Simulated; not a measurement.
## Geometry relaxation, with input and output: SiNH$_{3}$Cl$_{2}$O

The run: geometry relaxation of SiNH$_{3}$Cl$_{2}$O. Method and program: RKS PBE0-D4/def2-SVP.

The input holds or restrains some coordinates. Forces given for the steps count only the free coordinates.

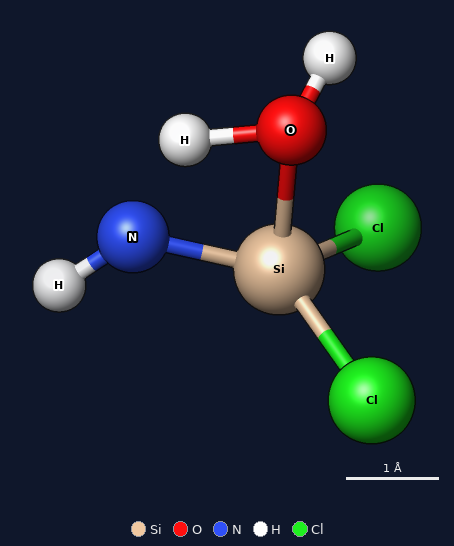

**Figure 1.** The structure as given in the input (ball-and-stick view, seen at an oblique angle).

## Input file
```yaml
crystal:
  periodic: [false, false, false]
  atoms:
    - {symbol: Si, position_ang: [-0.247100, 0.495100, 0.387000]}
    - {symbol: O, position_ang: [1.225100, -0.417400, -0.313400]}
    - {symbol: N, position_ang: [-1.001800, -0.319100, -0.831000]}
    - {symbol: H, position_ang: [0.339100, -0.781300, -1.000500]}
    - {symbol: Cl, position_ang: [0.277500, 2.437000, 0.404300]}
    - {symbol: Cl, position_ang: [-0.326500, -0.105100, 2.326700]}
    - {symbol: H, position_ang: [1.668800, -1.084000, 0.217300]}
    - {symbol: H, position_ang: [-1.935200, -0.225300, -1.190400]}
basis:
  gaussian: {orbitals: def2-SVP}
hamiltonian: {xc: pbe0, dispersion: d4}
relax: {f_tol: 0.04, max_steps: 150, escape_saddle: false, constraints: [{distance: [1, 3]}, {distance: [0, 1]}, {distance: [2, 3]}]}
```

Hardware: 4 threads of Intel Xeon, 31 GiB of memory available, shared host.

Run as:
```bash
dft run in.yaml --threads 4 --pin off --events-out ev --progress --plain --max-ram 9574MiB
```

## What the program printed
```
Functional definition: PBE0
  name "PBE0"
  cite "Adamo & Barone, J. Chem. Phys. 110, 6158 (1999) doi:10.1063/1.478522"
  cite "Perdew, Burke & Ernzerhof, Phys. Rev. Lett. 77, 3865 (1996) doi:10.1103/PhysRevLett.77.3865"
  parent pbe
  parameter a = 0.25
  parameter kappa = 0.804
  parameter beta = 0.06672455060314922
  exchange = (1 - a)*pbe_x(kappa = kappa, mu = beta*pi^2/3) + a*exact_x
  correlation = pbe_c(beta = beta)
982 factors; integrals over basis functions are off by at most 4.8e-4 eV
mean field evaluation 1: about -36474.2704 eV, gradient 6.5e1 eV
mean field evaluation 2: about -36452.4020 eV, gradient 1.1e2 eV
mean field evaluation 4: about -36482.6562 eV, gradient 8.4e0 eV
mean field evaluation 8: about -36482.7883 eV, gradient 2.2e-1 eV
mean field evaluation 16: about -36482.7884 eV, gradient 4.3e-5 eV
mean field -36482.78844066 eV, -1340.7177462720 hartree, gradient 4.3e-5 eV, S^2 0.000000; 0 other end points of the search recorded, 0 dependent functions left out
the calculation of the forces begins
reference -36482.78846278 eV, -1340.7177470851 hartree; 33, 33 occupied and 64, 64 virtual orbitals, 982 factors
relax step   1: F+E_penalty+E_count = -36482.99348460 eV  Δ(F+E_penalty+E_count) = +0.000e0 eV  max|allowed force component| = 1.035e0 eV/Å  Δτ_max = 0.0000 Å  (27 SCF iters, accepted)
  distance O 1 - H 3 held at 1.178781 Å   reaction = -2.7376e-1 eV/Å
  distance Si 0 - O 1 held at 1.868312 Å   reaction = +1.1441e0 eV/Å
  distance N 2 - H 3 held at 1.428416 Å   reaction = +6.4542e-1 eV/Å
these checks for a lower state are left out or cut short: starts, cluster_reference, orbital_swaps, neighbouring_geometries, increment
982 factors; integrals over basis functions are off by at most 4.8e-4 eV
mean field -36482.84955344 eV, -1340.7199921255 hartree, gradient 8.5e-5 eV, S^2 0.000000; 0 other end points of the search recorded, 0 dependent functions left out
the calculation of the forces begins
reference -36482.84957536 eV, -1340.7199929309 hartree; 33, 33 occupied and 64, 64 virtual orbitals, 982 factors
relax step   2: F+E_penalty+E_count = -36483.05024401 eV  Δ(F+E_penalty+E_count) = -5.676e-2 eV  max|allowed force component| = 5.187e-1 eV/Å  Δτ_max = 0.0509 Å  (27 SCF iters, accepted)
  distance O 1 - H 3 held at 1.178781 Å   reaction = -3.7045e-1 eV/Å
  distance Si 0 - O 1 held at 1.868312 Å   reaction = +8.6117e-1 eV/Å
  distance N 2 - H 3 held at 1.428416 Å   reaction = +7.1741e-1 eV/Å
these checks for a lower state are left out or cut short: starts, cluster_reference, orbital_swaps, neighbouring_geometries, increment
982 factors; integrals over basis functions are off by at most 4.8e-4 eV
mean field -36482.85848378 eV, -1340.7203203093 hartree, gradient 6.5e-5 eV, S^2 0.000000; 0 other end points of the search recorded, 0 dependent functions left out
the calculation of the forces begins
reference -36482.85850571 eV, -1340.7203211153 hartree; 33, 33 occupied and 64, 64 virtual orbitals, 982 factors
relax step   3: F+E_penalty+E_count = -36483.05962335 eV  Δ(F+E_penalty+E_count) = -9.379e-3 eV  max|allowed force component| = 3.019e-1 eV/Å  Δτ_max = 0.0284 Å  (27 SCF iters, accepted)
  distance O 1 - H 3 held at 1.178781 Å   reaction = -3.9199e-1 eV/Å
  distance Si 0 - O 1 held at 1.868312 Å   reaction = +8.6364e-1 eV/Å
  distance N 2 - H 3 held at 1.428416 Å   reaction = +6.5135e-1 eV/Å
these checks for a lower state are left out or cut short: starts, cluster_reference, orbital_swaps, neighbouring_geometries, increment
982 factors; integrals over basis functions are off by at most 4.8e-4 eV
mean field -36482.86608821 eV, -1340.7205997669 hartree, gradient 6.6e-5 eV, S^2 0.000000; 0 other end points of the search recorded, 0 dependent functions left out
the calculation of the forces begins
reference -36482.86611014 eV, -1340.7206005727 hartree; 33, 33 occupied and 64, 64 virtual orbitals, 982 factors
relax step   4: F+E_penalty+E_count = -36483.06756346 eV  Δ(F+E_penalty+E_count) = -7.940e-3 eV  max|allowed force component| = 1.285e-1 eV/Å  Δτ_max = 0.0424 Å  (27 SCF iters, accepted)
  distance O 1 - H 3 held at 1.178781 Å   reaction = -4.4572e-1 eV/Å
  distance Si 0 - O 1 held at 1.868312 Å   reaction = +8.3693e-1 eV/Å
  distance N 2 - H 3 held at 1.428416 Å   reaction = +5.8123e-1 eV/Å
these checks for a lower state are left out or cut short: starts, cluster_reference, orbital_swaps, neighbouring_geometries, increment
982 factors; integrals over basis functions are off by at most 4.7e-4 eV
mean field evaluation 32: about -36482.8492 eV, gradient 2.0e0 eV
mean field -36482.86918899 eV, -1340.7207137186 hartree, gradient 6.9e-5 eV, S^2 0.000000; 0 other end points of the search recorded, 0 dependent functions left out
the calculation of the forces begins
reference -36482.86921083 eV, -1340.7207145211 hartree; 33, 33 occupied and 64, 64 virtual orbitals, 982 factors
relax step   5: F+E_penalty+E_count = -36483.07045893 eV  Δ(F+E_penalty+E_count) = -2.895e-3 eV  max|allowed force component| = 1.215e-1 eV/Å  Δτ_max = 0.0270 Å  (26 SCF iters, accepted)
  distance O 1 - H 3 held at 1.178781 Å   reaction = -4.4249e-1 eV/Å
  distance Si 0 - O 1 held at 1.868312 Å   reaction = +8.3235e-1 eV/Å
  distance N 2 - H 3 held at 1.428416 Å   reaction = +8.0659e-1 eV/Å
these checks for a lower state are left out or cut short: starts, cluster_reference, orbital_swaps, neighbouring_geometries, increment
982 factors; integrals over basis functions are off by at most 4.8e-4 eV
mean field -36482.86998923 eV, -1340.7207431266 hartree, gradient 6.4e-5 eV, S^2 0.000000; 0 other end points of the search recorded, 0 dependent functions left out
the calculation of the forces begins
reference -36482.87001110 eV, -1340.7207439303 hartree; 33, 33 occupied and 64, 64 virtual orbitals, 982 factors
relax step   6: F+E_penalty+E_count = -36483.07119468 eV  Δ(F+E_penalty+E_count) = -7.358e-4 eV  max|allowed force component| = 2.231e-2 eV/Å  Δτ_max = 0.0133 Å  (29 SCF iters, accepted)
  distance O 1 - H 3 held at 1.178781 Å   reaction = -4.4934e-1 eV/Å
  distance Si 0 - O 1 held at 1.868312 Å   reaction = +8.1686e-1 eV/Å
  distance N 2 - H 3 held at 1.428416 Å   reaction = +7.3012e-1 eV/Å
```

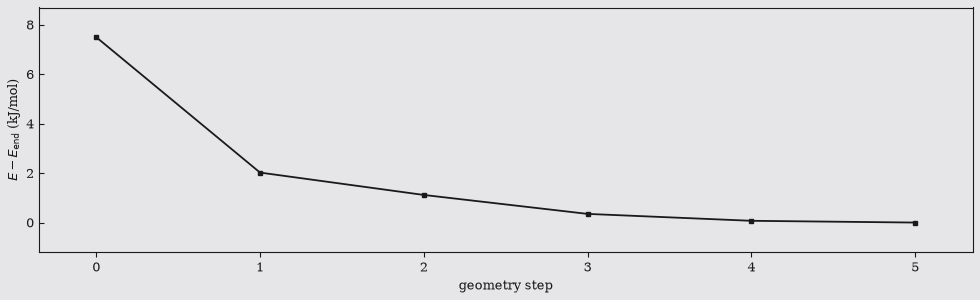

**Figure 2.** Progress of the restrained relaxation, step by step (the first geometry is step 0 here and step 1 in the log).

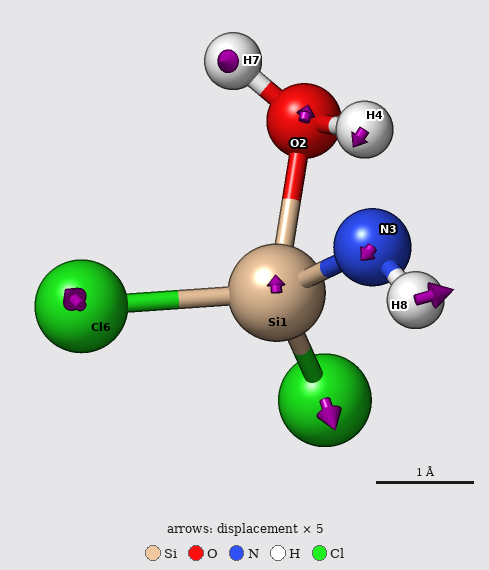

**Figure 3.** The starting structure with the displacements as pink arrows, magnified 5 times (ball-and-stick view, seen at a tilt). The two geometries are laid on each other by the best rigid fit. After 5 geometry steps the energy has fallen by 7.50 kJ/mol. The largest force component goes from 1 to 0.022 eV/Å. The atom that moves furthest after the best rigid fit is H8 (0.086 Å). Largest moves by element: H 0.086 Å, Cl 0.075 Å, N 0.040 Å, Si 0.039 Å, O 0.038 Å. Among the contacts that change: Si1–Cl5 2.012 → 2.045 Å, Si1–Cl6 2.032 → 2.060 Å, Si1–N3 1.648 → 1.630 Å, O2–H7 0.961 → 0.968 Å. Among the angles that change: Si1–N3–H8 130.1° → 136.3°, Si1–O2–H7 119.7° → 115.3°, Si1–O2–H4 77.1° → 73.3°. (Atoms are counted from 1 in the order of the input.)

```
982 factors; integrals over basis functions are off by at most 4.8e-4 eV
mean field -36482.86998923 eV, -1340.7207431266 hartree, gradient 6.4e-5 eV, S^2 0.000000; 1 other end points of the search recorded, 0 dependent functions left out
the calculation of the forces begins
reference -36482.87001110 eV, -1340.7207439303 hartree; 33, 33 occupied and 64, 64 virtual orbitals, 982 factors
Total energy: -36483.07121655 eV, -1340.7281380943 hartree
Atom 0 at    -0.218591     0.469990     0.379306 Å, force     0.632727    -0.400098    -0.314888 eV/Å
Atom 1 at     1.256364    -0.431859    -0.329048 Å, force    -0.284817     0.537910     0.548002 eV/Å
Atom 2 at    -1.026198    -0.311388    -0.801303 Å, force     0.686041    -0.231281    -0.077690 eV/Å
Atom 3 at     0.320325    -0.758457    -0.966771 Å, force    -1.044762     0.108938    -0.151741 eV/Å
Atom 4 at     0.210776     2.469719     0.397824 Å, force     0.002605     0.003273    -0.004400 eV/Å
Atom 5 at    -0.257725    -0.107411     2.355884 Å, force     0.002687    -0.006086    -0.022305 eV/Å
Atom 6 at     1.626983    -1.124708     0.235663 Å, force     0.007581    -0.018299     0.015985 eV/Å
Atom 7 at    -1.912034    -0.205986    -1.271556 Å, force    -0.002063     0.005642     0.007038 eV/Å
Dipole moment:     0.143733    -0.292277    -0.029967 e Å
```

## Trajectory as extended XYZ (Å, eV, eV/Å), 6 frames, from step=1 to step=6
```
8
Properties=species:S:1:pos:R:3:forces:R:3 step=1 energy=-36482.99348
Si   -0.2471    0.4951    0.3870    0.7180  -1.5936  -1.3014
O     1.2251   -0.4174   -0.3134   -0.0570   0.6193   0.1277
N    -1.0018   -0.3191   -0.8310    0.4806   0.2007   0.3230
H     0.3391   -0.7813   -1.0005   -0.9765   0.4158   0.3254
Cl    0.2775    2.4370    0.4043    0.0551   0.7246   0.0132
Cl   -0.3265   -0.1051    2.3267   -0.0781  -0.0867   0.5525
H     1.6688   -1.0840    0.2173    0.0891  -0.2155   0.2337
H    -1.9352   -0.2253   -1.1904   -0.2314  -0.0645  -0.2742
8
Properties=species:S:1:pos:R:3:forces:R:3 step=2 energy=-36483.05024
Si   -0.2164    0.4635    0.3740    0.4342  -0.5337  -0.5100
O     1.2599   -0.4366   -0.3336   -0.4584   0.5915   0.4678
N    -1.0178   -0.3163   -0.8314    0.8537   0.0902   0.4523
H     0.3258   -0.7831   -0.9636   -0.9702   0.1089  -0.2450
Cl    0.2339    2.4630    0.4007   -0.0036  -0.0737  -0.0103
Cl   -0.3385   -0.0967    2.3562    0.0801   0.0007  -0.1127
H     1.6994   -1.1054    0.2074   -0.0422  -0.0669   0.0859
H    -1.9465   -0.1886   -1.2096    0.1064  -0.1170  -0.1279
8
Properties=species:S:1:pos:R:3:forces:R:3 step=3 energy=-36483.05962
Si   -0.2223    0.4685    0.3736    0.6089  -0.5413  -0.4142
O     1.2551   -0.4363   -0.3257   -0.3522   0.5715   0.4388
N    -1.0169   -0.3154   -0.8261    0.6738   0.0118   0.2355
H     0.3284   -0.7728   -0.9718   -0.9648   0.1046  -0.1360
Cl    0.2284    2.4664    0.3974   -0.0163  -0.0486  -0.0056
Cl   -0.3114   -0.1037    2.3513    0.0307   0.0111  -0.0441
H     1.6781   -1.1129    0.2211   -0.0700  -0.0188   0.0409
H    -1.9395   -0.1939   -1.2199    0.0901  -0.0903  -0.1153
8
Properties=species:S:1:pos:R:3:forces:R:3 step=4 energy=-36483.06756
Si   -0.2265    0.4679    0.3761    0.7908  -0.4168  -0.2603
O     1.2519   -0.4357   -0.3227   -0.2485   0.4924   0.5072
N    -1.0196   -0.3137   -0.8136    0.4366  -0.1751  -0.1017
H     0.3260   -0.7657   -0.9734   -0.9752   0.1187  -0.0809
Cl    0.2120    2.4664    0.3931   -0.0149  -0.0010   0.0023
Cl   -0.2693   -0.1088    2.3520   -0.0160   0.0010   0.0021
H     1.6488   -1.1197    0.2377   -0.0744   0.0426  -0.0335
H    -1.9235   -0.1908   -1.2491    0.1016  -0.0619  -0.0352
8
Properties=species:S:1:pos:R:3:forces:R:3 step=5 energy=-36483.07046
Si   -0.2151    0.4726    0.3779    0.6020  -0.3913  -0.3947
O     1.2564   -0.4355   -0.3295   -0.2965   0.5832   0.5423
N    -1.0273   -0.3047   -0.8010    0.8324  -0.2745  -0.0187
H     0.3161   -0.7634   -0.9603   -1.0562   0.1041  -0.1845
Cl    0.2079    2.4732    0.3948    0.0185   0.0030   0.0119
Cl   -0.2573   -0.1162    2.3460    0.0104  -0.0056   0.0790
H     1.6308   -1.1211    0.2408    0.0110  -0.0414   0.0239
H    -1.9116   -0.2050   -1.2687   -0.1215   0.0225  -0.0592
8
Properties=species:S:1:pos:R:3:forces:R:3 step=6 energy=-36483.07119
Si   -0.2186    0.4700    0.3793    0.6327  -0.4001  -0.3149
O     1.2564   -0.4319   -0.3290   -0.2848   0.5379   0.5480
N    -1.0262   -0.3114   -0.8013    0.6860  -0.2313  -0.0777
H     0.3203   -0.7585   -0.9668   -1.0448   0.1089  -0.1517
Cl    0.2108    2.4697    0.3978    0.0026   0.0033  -0.0044
Cl   -0.2577   -0.1074    2.3559    0.0027  -0.0061  -0.0223
H     1.6270   -1.1247    0.2357    0.0076  -0.0183   0.0160
H    -1.9120   -0.2060   -1.2716   -0.0021   0.0056   0.0070
```

## Key numbers

- outcome: converged under the restraints of the input
- total energy: −36483.0712 eV
- mean-field energy: −36482.8700 eV
- dispersion energy: −0.2012 eV
- SCF solution under orbital rotations: stable
- largest force (length of the vector) at the end, held atoms and coordinates included: 1.061 eV/Å
- dipole moment: 1.57 D
- wall time: 7 s (CPU time 19 s)
- peak memory: 0.22 GiB
